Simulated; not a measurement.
# TlCl and TlBr side by side

TlCl and TlBr in one structure type (Pm3̄m), both computed with PBE. They differ in one element alone, Cl and Br, which stand in one column of the periodic table. Each panel has its zero at its own valence-band top.

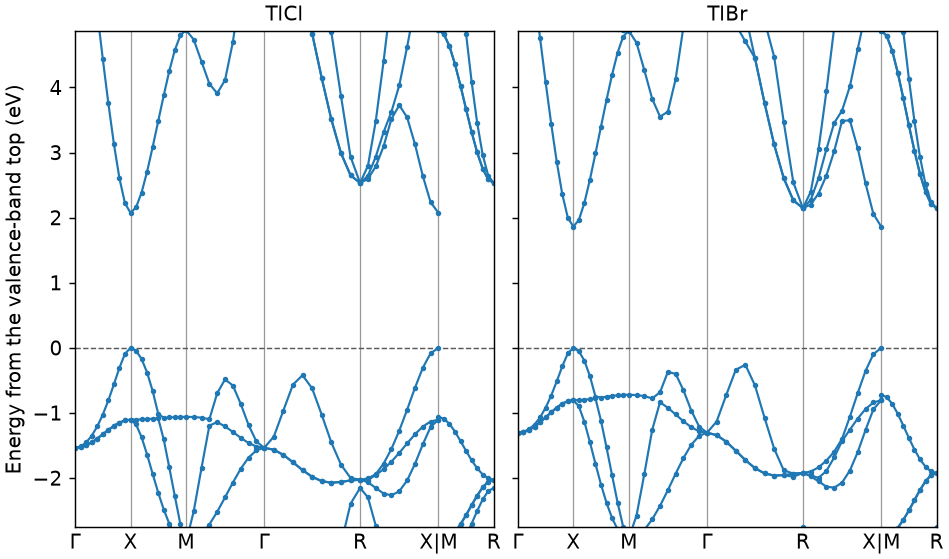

| compound | a (Å) | gap on the path (eV) | kind | valence top | conduction bottom |
| --- | --- | --- | --- | --- | --- |
| TlCl | 3.83 | 2.07 | direct | X | X |
| TlBr | 3.98 | 1.86 | direct | X | X |

From TlCl to TlBr the gap falls, from 2.07 to 1.86 eV. Both gaps are direct on this path. Spin–orbit coupling is left out, which matters most for the heaviest of them.

Run times and hardware (PBE, 2 atoms, k-mesh 6×6×6, cutoff 420 eV), on shared hosts:

| run | formula | dense mesh | hardware | wall time |
| --- | --- | --- | --- | --- |
| SCF and bands | TlCl | – | 4 threads of Intel Xeon Platinum 8488C (Sapphire Rapids) | 0.59 s |
| SCF, optical response and bands | TlBr | 8×8×8 | 4 threads of Intel Xeon at 2.50GHz (Skylake/Cascade Lake) | 10 s |
